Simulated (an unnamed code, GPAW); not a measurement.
# Polarisability and absorbance of two-dimensional MoS2, part 2 of 2

A sheet has no bulk dielectric constant, so the results for MoS2 are given per area. The cell is first relaxed with the unnamed code.

GPAW 26.7.0; DFT, LDA, plane-wave PAW (GPAW data sets), scalar-relativistic, RPA, optical limit.

So far: The structure; Relaxation.

### 3. Ground state

The self-consistent density comes first; it also tells whether there is a gap, which decides the occupations and the need for a Drude term.

This step: DFT, LDA, plane-wave PAW (GPAW data sets), scalar-relativistic, ground state (GPAW 26.7.0).

The cell differs from the one that the last finished run ended in (c 30.061 → 19.130 Å).

gs.py reads:

```python
from ase import Atoms
from ase.dft.bandgap import bandgap
from gpaw import GPAW, PW, FermiDirac

atoms = Atoms(['Mo', 'S', 'S'],
              cell=[[3.12000556, 0.00000000, 0.00000000],
                    [-1.56000278, 2.70200407, 0.00000000],
                    [0.00000000, 0.00000000, 19.13029600]],
              scaled_positions=[[1.00000000, 1.00000000, 0.50000000],
                                [0.66666667, 0.33333333, 0.41880454],
                                [0.66666667, 0.33333333, 0.58119546]],
              pbc=[True, True, False])
atoms.calc = GPAW(mode=PW(500), xc='LDA', kpts={'size': (8, 8, 1), 'gamma': True},
                  occupations=FermiDirac(0.05), maxiter=150, txt='gs.txt')
print('energy (eV)', atoms.get_potential_energy())
print('Fermi level (eV)', atoms.calc.get_fermi_level())
print('valence electrons', atoms.calc.get_number_of_electrons())
print('gap (eV)', bandgap(atoms.calc, output=None)[0])
print('direct gap (eV)', bandgap(atoms.calc, direct=True, output=None)[0])
atoms.calc.write('gs.gpw')
```

Command:

```
$ OMP_NUM_THREADS=1 python gs.py
```

Numbers of over 12 decimals in the logs are rounded to 6 here.

What it wrote:

```text
__  _  _
 | _ |_)|_||  |
 |__||  | ||/\| - 26.7.0

Versions:
  Python: 3.12.14
  ASE:    3.29.0
  Numpy:  2.5.5
  Scipy:  1.18.1
  Libxc:  7.0.0

Input parameters:
  mode=PW(ecut=500.0),
  kpts=MonkhorstPack(size=(8, 8, 1), gamma=True),
  maxiter=150,
  occupations=Occupations(name='fermi-dirac', width=0.05, fixmagmom=False),
  xc=XC(name='LDA')

Diagonalizing LCAO Hamiltonian
Converting LCAO to pw mode

       S
         Mo

       S

Atoms  # Å, Bohr magnetons
|   | symbol |        x |        y |         z |    initial magnetic moments |
| 0 |     Mo | 1.560003 | 2.702004 |  9.565148 | ( 0.0000,  0.0000,  0.0000) |
| 1 |      S | 1.560003 | 0.900668 |  8.011855 | ( 0.0000,  0.0000,  0.0000) |
| 2 |      S | 1.560003 | 0.900668 | 11.118441 | ( 0.0000,  0.0000,  0.0000) |

Unit cell  # Å
| periodic |         x |        y |         z |   lengths |     angles |
|      yes |  3.120006 | 0.000000 |  0.000000 |  3.120006 |  90.000000 |
|      yes | -1.560003 | 2.702004 |  0.000000 |  3.120006 |  90.000000 |
|       no |  0.000000 | 0.000000 | 19.130296 | 19.130296 | 120.000000 |

Number of symmetries: 4
Symmetry operations  # r_c * U_cc + t_c -> r_c
|   | kind |            matrix            |
| 0 |  E   |  1, 0, 0,  0, 1, 0,  0, 0, 1 |
| 1 |  σ   |  1, 0, 0,  0, 1, 0,  0, 0,-1 |
| 2 |  σ   | -1, 0, 0,  1, 1, 0,  0, 0, 1 |
| 3 |  C2  | -1, 0, 0,  1, 1, 0,  0, 0,-1 |

BZ-sampling:
  Number of BZ points: 64
  Number of IBZ points: 21

  Monkhorst-Pack size: [8, 8, 1]
  Monkhorst-Pack shift: [0.0625, 0.0625, 0.0]

K-points  # in reciprocal-cell coordinates
|     |                                coordinates |     weight |
|   0 | (  0.00000000,   0.00000000,   0.00000000) | 0.01562500 |
|   1 | (  0.00000000,   0.12500000,   0.00000000) | 0.03125000 |
|   2 | (  0.00000000,   0.25000000,   0.00000000) | 0.03125000 |
|   3 | (  0.00000000,   0.37500000,   0.00000000) | 0.03125000 |
|   4 | (  0.00000000,   0.50000000,   0.00000000) | 0.01562500 |
|   5 | (  0.12500000,   0.00000000,   0.00000000) | 0.06250000 |
|   6 | (  0.12500000,   0.12500000,   0.00000000) | 0.06250000 |
|   7 | (  0.12500000,   0.25000000,   0.00000000) | 0.06250000 |
|   8 | (  0.12500000,   0.50000000,   0.00000000) | 0.06250000 |
|   9 | (  0.25000000,  -0.12500000,   0.00000000) | 0.03125000 |
| ... |                                            |            |
|  20 | (  0.50000000,   0.50000000,   0.00000000) | 0.03125000 |

Plane wave coefficients: 4120
Cutoff: 500.0 eV

Spin-components: 1 (collinear spins)
Bands:           20
Projectors:      16
Spin-degeneracy: 2
Datatype:        complex128

Parallelization:
  kpt:    1
  domain: 1
  band:   1

Density:
  Valence electrons: 26.0
  Components: 1
  Grid points: [ 18  18 100]
  Charge: 0.0  # |e|

Potential:
  Grid points: [ 18  18 100]

species:
  Mo:
    name:    Molybdenum
    id:
    Z:       42.0
    valence: 14
    core:    28
    charge:  0.0  # [|e|]
    compensation charges:
      type: gauss
      rc: 0.38  # [Å]
      lmax: 2
    cutoffs:
      filter: 2.16  # [Å]
      core: 1.42  # [Å]
    projectors
    | kind |    occ | energy [eV] | rcut [Å] |
    |   4s |  2.000 |     -64.384 |    1.238 |
    |   5s |  1.000 |      -4.319 |    1.238 |
    |   4p |  6.000 |     -38.595 |    1.296 |
    |   5p |  0.000 |      -1.161 |    1.296 |
    |   4d |  5.000 |      -3.933 |    1.296 |
    |    d |        |      23.278 |    1.296 |

    Using partial waves for Mo as LCAO basis

  S:
    name:    Sulfur
    id:
    Z:       16.0
    valence: 6
    core:    10
    charge:  0.0  # [|e|]
    compensation charges:
      type: gauss
      rc: 0.24  # [Å]
      lmax: 2
    cutoffs:
      filter: 1.77  # [Å]
      core: 1.66  # [Å]
    projectors
    | kind |    occ | energy [eV] | rcut [Å] |
    |   3s |  2.000 |     -17.278 |    0.974 |
    |   3p |  4.000 |      -7.106 |    0.979 |
    |    s |        |       9.933 |    0.974 |
    |    p |        |      20.105 |    0.979 |
    |    d |        |       0.000 |    0.900 |

    Using partial waves for S as LCAO basis

Reference energy: -131668.980924  # eV

eigensolver:
  PPCG
  Converge bands: occupied
  niter=2

density mixing:
  MSR1-Mixer
  Pratt-step length: 0.05
  Maximum mixing coefficient: 0.75
  Old densities: 10
  SVD Regularization: 0.005
  Good broyden scale: 1.0
  Trust region scale: 1.0
  Backstep threshold: 4.0
  History deletion threshold: 6.0
  Fourier metric: weight=20.0, sigma=0.015

occupation numbers:
  Fermi-Dirac:
    width: 0.0500  # eV

poisson solver:
  ecut: 4000.0  # eV

xc functional:
  name: None

convergence criteria:
- Maximum [total energy] change in last 3 cyles: 0.0005 eV / valence electron
- Maximum integral of absolute [dens]ity change: 0.0001 electrons / valence electron
- Maximum integral of absolute [eigenst]ate change: 4e-08 eV^2 / valence electron
maximum number of iterations: 150

SCF iterations
|iter     |      energy | eigst |  dens |
|iter:   1||  -26.293618 | +0.39 |       |
|iter:   2||  -25.854314 | -1.11 | -1.00 |
|iter:   3||  -24.788860 | -0.95 | -1.06 |
|iter:   4||  -24.753320 | -1.94 | -1.54 |
|iter:   5||  -24.755319 | -2.60 | -1.84 |
|iter:   6||  -24.745238c| -2.97 | -2.04 |
|iter:   7||  -24.745274c| -4.52 | -3.00 |
|iter:   8||  -24.745273c| -5.62 | -3.45 |
|iter:   9||  -24.745273c| -6.69 | -4.33c|
|iter:  10||  -24.745273c| -7.50c| -4.96c|

Converged in 10 steps
Energy contributions relative to reference atoms: (reference = -131668.980924)

Energy contributions:
  Kinetic:           2.922579
  Coulomb:          -8.107344
  Zero:             -0.169248
  External:          0.000000
  Xc:              -19.391261
  Entropy:          -0.000000
  Spinorbit:         0.000000
  ----------------------------
  Free energy:     -24.745273
  Extrapolated:    -24.745273

dipole moment: (-2.212054, -12.233068, 0.000006)  # |e|*Ang

Fermi level: -0.776
Eigenvalues  # (at kpt = [0.000, 0.000, 0.000])
| band index |      eig [eV] | occ [0-2] |
|          0 |       -62.375 |     2.000 |
|        ... |               |           |
|          5 |       -14.591 |     2.000 |
|          6 |        -7.512 |     2.000 |
|          7 |        -4.329 |     2.000 |
|          8 |        -4.329 |     2.000 |
|          9 |        -3.603 |     2.000 |
|         10 |        -3.150 |     2.000 |
|         11 |        -3.150 |     2.000 |
|         12 |        -1.821 |     2.000 |
|         13 |         1.241 |     0.000 |
|         14 |         1.241 |     0.000 |
|         15 |         1.527 |     0.000 |
|         16 |         1.527 |     0.000 |
|         17 |         3.883 |     0.000 |
|         18 |         4.108 |     0.000 |
|         19 |         4.689 |     0.000 |

Gap: 2.136 eV
Transition (v -> c):
  (s=0, k=0, n=12, [0.00, 0.00, 0.00]) -> (s=0, k=16, n=13, [0.38, 0.38, 0.00])
Direct/indirect transitions are different
Direct gap: 2.162 eV
Transition at: (s=0, k=12, n=12, [0.25, 0.38, 0.00])
vacuum-level: 4.453  # V

--- standard output ---
energy (eV) -24.745273
Fermi level (eV) -0.775703
valence electrons 26.0
gap (eV) 2.136403
direct gap (eV) 2.162395
```

Numbers from this step:

```
energy                 : -24.75 eV
Fermi energy           : -0.7757 eV
gap on the k-mesh      : 2.136 eV
direct gap on the mesh : 2.162 eV
electrons              : 26
```

There is a gap, 2.14 eV on this mesh (points off the mesh can give less), so no carriers' term is needed.

### 4. Bands for the response

The response needs many more empty bands than the density does.

This step: DFT, LDA, plane-wave PAW (GPAW data sets), scalar-relativistic, bands at fixed density (GPAW 26.7.0).

nscf.py reads:

```python
from ase.dft.bandgap import bandgap
from gpaw import GPAW, FermiDirac

calc = GPAW('gs.gpw').fixed_density(kpts={'size': (24, 24, 1), 'gamma': True}, nbands=51, convergence={'bands': 45},
                                    occupations=FermiDirac(0.001), txt='nscf.txt')
print('gap (eV)', bandgap(calc, output=None)[0])
print('direct gap (eV)', bandgap(calc, direct=True, output=None)[0])
print('top band over the Fermi level (eV)', min(calc.get_eigenvalues(kpt=k)[44] for k in range(len(calc.get_ibz_k_points()))) - calc.get_fermi_level())
calc.write('full.gpw', mode='all')
```

Command:

```
$ OMP_NUM_THREADS=1 python nscf.py
```

What it wrote:

```text
Diagonalizing LCAO Hamiltonian
Converting LCAO to pw mode
convergence criteria:
- Maximum integral of absolute [eigenst]ate change: 4e-08 eV^2 / valence electron
maximum number of iterations: 150

SCF iterations
|iter     |      energy | eigst |  dens |
|iter:   1||             | +3.43 |       |
|iter:   2||             | +2.08 |       |
|iter:   3||             | +1.19 |       |
|iter:   4||             | +0.22 |       |
|iter:   5||             | -0.66 |       |
|iter:   6||             | -1.55 |       |
|iter:   7||             | -2.36 |       |
|iter:   8||             | -3.14 |       |
|iter:   9||             | -3.87 |       |
|iter:  10||             | -4.57 |       |
|iter:  11||             | -5.22 |       |
|iter:  12||             | -5.81 |       |
|iter:  13||             | -6.29 |       |
|iter:  14||             | -6.70 |       |
|iter:  15||             | -7.07 |       |
|iter:  16||             | -7.45c|       |
SCF steps: 16
  __  _  _
 | _ |_)|_||  |
 |__||  | ||/\| - 26.7.0

Versions:
  Python: 3.12.14
  ASE:    3.29.0
  Numpy:  2.5.5
  Scipy:  1.18.1
  Libxc:  7.0.0

Input parameters:
  mode=PW(ecut=500.0),
  convergence={'bands': 45},
  gpts=array([ 18,  18, 100]),
  kpts=MonkhorstPack(size=(24, 24, 1), gamma=True),
  maxiter=150,
  nbands=51,
  occupations=Occupations(name='fermi-dirac', width=0.001, fixmagmom=False),
  parallel={},
  xc=XC(name='LDA')

--- standard output ---
gap (eV) 1.846895
direct gap (eV) 1.846895
top band over the Fermi level (eV) 17.633736
```

This step gave:

| Property | Result |
| --- | --- |
| gap on the k-mesh | 1.847 eV |
| direct gap on the mesh | 1.847 eV |

### 5. Dielectric function, RPA

Local fields let the induced charge screen the field inside the cell, which as a rule lowers ε, most along directions where the density is uneven.

This step: DFT, LDA, plane-wave PAW (GPAW data sets), scalar-relativistic, RPA, optical limit (GPAW 26.7.0).

df.py reads:

```python
from gpaw.response.df import DielectricFunction

df = DielectricFunction('full.gpw', frequencies={'type': 'nonlinear', 'domega0': 0.03, 'omega2': 8},
                        ecut=80,
                        eta=0.1,
                        nbands=45,
                        truncation='2D',
                        txt='df.txt')
for direction in ['x', 'z']:
    df.get_polarizability(xc='RPA', direction=direction, filename=f'df_{direction}.csv')
```

Command:

```
$ OMP_NUM_THREADS=1 python df.py
```

What it wrote:

```text
Using integrator: PointIntegrator
NonLinearFrequencyDescriptor(from 0.000 to 86.247 eV, 527 points)
Nonperiodic BCs:  [False False  True]
Using integrator: PointIntegrator
NonLinearFrequencyDescriptor(from 0.000 to 86.247 eV, 527 points)
Nonperiodic BCs:  [False False  True]

Calculating chi0 body with:
    Ground state adapter containing:
    Number of spins: 1
    Number of kpoints: 576
    Number of irreducible kpoints: 157
    Number of completely occupied states: 13
    Number of partially occupied states: 13

    Linear response parametrization:
    q_c: [0.0, 0.0, 0.0]
    Number of frequency points: 527
    Planewave cutoff: 80.0
    Number of bands: 45
    Number of planewaves: 255
    Broadening (eta): 0.1

Integrating chi0 body.

Symmetries of q_c:
    Direct symmetries (Uq -> q): 4
    Indirect symmetries (TUq -> q): 4
In total 8 allowed symmetries.

157 groups of equivalent kpoints. 72.743056% reduction.

Integral kind: spectral function

Calculating chi0 optical extensions with:
    Ground state adapter containing:
    Number of spins: 1
    Number of kpoints: 576
    Number of irreducible kpoints: 157
    Number of completely occupied states: 13
    Number of partially occupied states: 13

    Linear response parametrization:
    Number of frequency points: 527
    Planewave cutoff: 80.0
    Number of bands: 45
    Number of planewaves: 255
    Broadening (eta): 0.1
Integrating chi0 head and wings.

Symmetries of q_c:
    Direct symmetries (Uq -> q): 4
    Indirect symmetries (TUq -> q): 4
In total 8 allowed symmetries.

157 groups of equivalent kpoints. 72.743056% reduction.

Integral kind: spectral function wings
```

This step gave:

| Quantity | Value |
| --- | --- |
| static polarisability along x | 5.945 Å |
| strongest absorbance peak | 3.228 eV |
| peak absorbance | 19.18 % |

Some rows of df_x.csv (energy; Re and Im without local fields; Re and Im with them):

```text
0.000000, 6.425148, 0.000000, 5.944877, 0.000000
0.460735, 6.541561, 0.052246, 6.046380, 0.045450
0.943989, 6.963163, 0.130736, 6.410752, 0.112102
1.451455, 8.017625, 0.336306, 7.299235, 0.277245
1.984998, 9.559121, 3.010385, 8.694668, 2.331169
2.546682, 12.899031, 5.521613, 11.348155, 3.651183
3.138794, 2.765945, 10.104015, 5.184734, 11.411087
3.763875, 0.677478, 7.934725, -0.188657, 8.013263
4.424758, -0.182160, 7.766021, -0.692661, 7.410731
5.124608, -0.903016, 5.569797, -1.079059, 4.726292
5.866977, -1.098052, 4.333559, -0.792532, 3.677373
6.655862, -2.016137, 3.165981, -1.744030, 3.328105
7.495775, -1.215355, 1.578077, -1.269835, 1.512849
8.391833, -0.924723, 1.165827, -1.114612, 1.219801
9.349861, -0.041162, 1.599566, -0.369299, 1.439129
10.376517, 0.345992, 2.660656, 0.091743, 1.948434
11.479449, -1.479517, 1.970850, -1.218213, 1.753647
12.667487, -1.401354, 1.359065, -1.195019, 1.144591
13.950874, -1.245707, 1.199095, -0.950992, 0.983185
15.341572, -1.209322, 0.864105, -0.909516, 0.711349
16.853625, -1.055398, 0.439339, -0.755571, 0.328462
```

The absorbance of the free sheet, E ∥ x has structure finer than the step of the table below, so its rows give means over 1 eV, whole bins alone (the curve runs from 0 to 17.6 eV). Peaks (eV: height): 3.2: 19.2, 4.4: 17.3, 6.5: 14.0, 10.9: 14.6.

Values under the direct gap are tails of Lorentzian lines. Absorbance of the free sheet, E ∥ x against photon energy; means over each step:

```
photon energy (eV)  absorbance of the free sheet, E ∥ x (%)
                 1                                    0.101
                 2                                     2.35
                 3                                     15.4
                 4                                     15.8
                 5                                     13.4
                 6                                     12.0
                 7                                     10.4
                 8                                     7.40
                 9                                     7.32
                10                                     9.07
                11                                     13.3
                12                                     9.98
                13                                     8.05
                14                                     7.74
                15                                     6.30
                16                                     5.43
                17                                     3.80
```

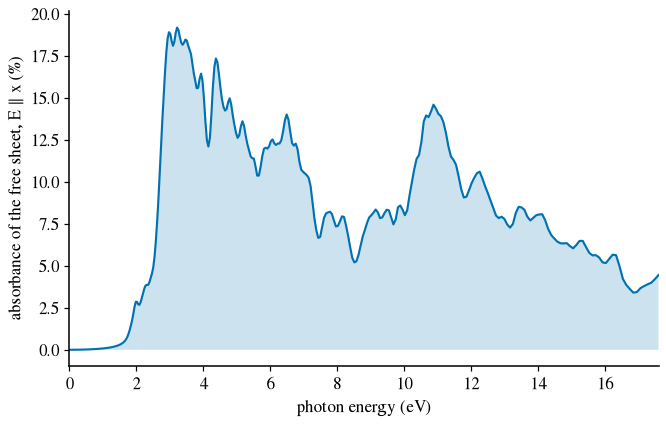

Absorbance of the free sheet, E ∥ x against photon energy.

The Im polarisability per area has structure finer than the step of the table below, so its rows give means over 1 eV, whole bins alone (the curve runs from 0 to 17.6 eV). Peaks (eV: height): E ∥ x 3.0: 12.5, 4.4: 7.60; E ∥ z 9.1: 0.100, 15.8: 0.214, 17.4: 0.240.

Values under the direct gap are tails of Lorentzian lines. Im polarisability per area against photon energy; means over each step:

```
photon energy (eV)  E ∥ x (Å)  E ∥ z (Å)
                 1      0.140     3.0e-4
                 2       1.79     7.5e-4
                 3       9.68    0.00572
                 4       7.51     0.0119
                 5       4.96     0.0203
                 6       3.59     0.0288
                 7       2.67     0.0475
                 8       1.58     0.0627
                 9       1.38     0.0851
                10       1.57     0.0774
                11       2.22     0.0771
                12       1.46      0.106
                13       1.06      0.122
                14      0.946      0.122
                15      0.706      0.153
                16      0.565      0.194
                17      0.366      0.227
```

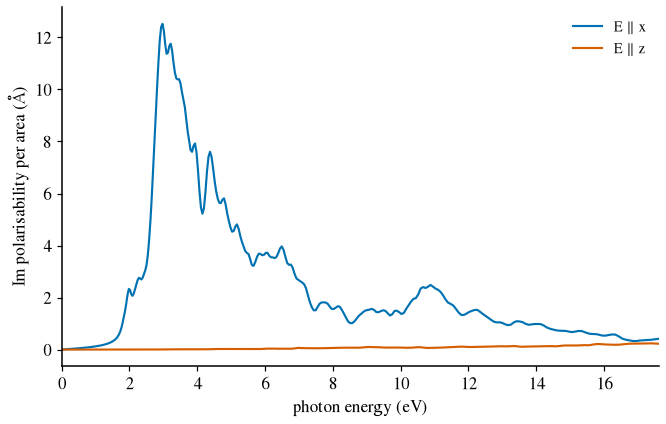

Im polarisability per area, plotted against photon energy.

The Re polarisability per area by photon energy:

```
photon energy (eV)  E ∥ x (Å)  E ∥ z (Å)
                 0       5.94      0.373
                 1       6.48      0.375
                 2       8.61      0.379
                 3       6.78      0.390
                 4      -1.04      0.394
                 5      -1.43      0.402
                 6     -0.791      0.425
                 7      -1.80      0.429
                 8      -1.07      0.437
                 9     -0.347      0.438
                10     -0.151      0.420
                11     -0.840      0.451
                12     -0.931      0.456
                13      -1.05      0.474
                14     -0.962      0.499
                15     -0.909      0.530
                16     -0.838      0.533
                17     -0.685      0.576
```

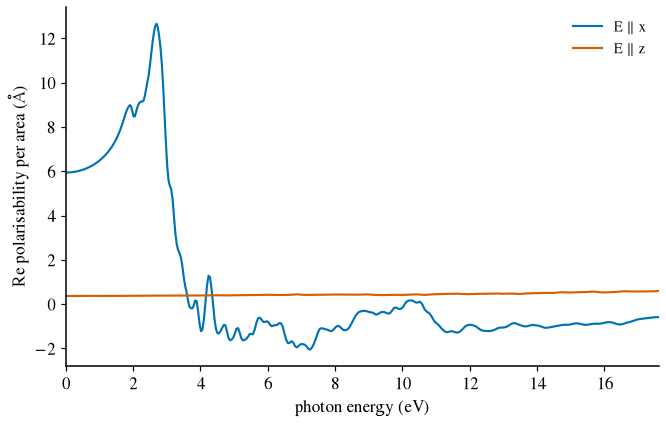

Re polarisability per area, plotted against photon energy.

### 6. Summary of results

```yaml
static_polarisability_along_x: 5.94 Å
strongest_absorbance_peak: 3.23 eV
peak_absorbance: 19.2 %
```

In words: At this level (LDA, RPA) the MoS2 sheet has a static in-plane polarisability of 5.94 Å and absorbs 3.7 % of green light at normal incidence. In the base run the highest peak of the absorbance is 19.2 % of normally incident light, at 3.23 eV (E ∥ x, up to 18 eV). On the mesh the gap is 1.85 eV and the least direct gap 1.85 eV. Excitons and phonon-assisted transitions are missing; LDA gaps are as a rule too small, which pulls the onset down and the polarisability up. The sum runs over mesh points, so small or evenly spaced maxima can still be ripples of the mesh. The curves end at 18 eV, about where the summed bands run out. GPAW gives the polarisability directly, with the Coulomb interaction cut off across the sheet. In this version of GPAW the matrix elements of the optical limit are incomplete, which can lower ε − 1 by up to a tenth where first-row anions or d states rule, and shift it by more in d metals. Besides steps told in other documents, this task had 1 run with a known fault of program or setting; those not told in a step above aren't shown.

[Machine, clock and banner lines and Python warnings are left out of the logs.]

[Logs are printed without paths, hosts, clocks, repeated set-up lines and the standing remarks that a program may print on its own settings, such as how far it seeks lower states.]

[Hosts, paths, dates, database ids (printed as entryN), source tags and the programs' standing remarks are cut or masked in the printed files.]
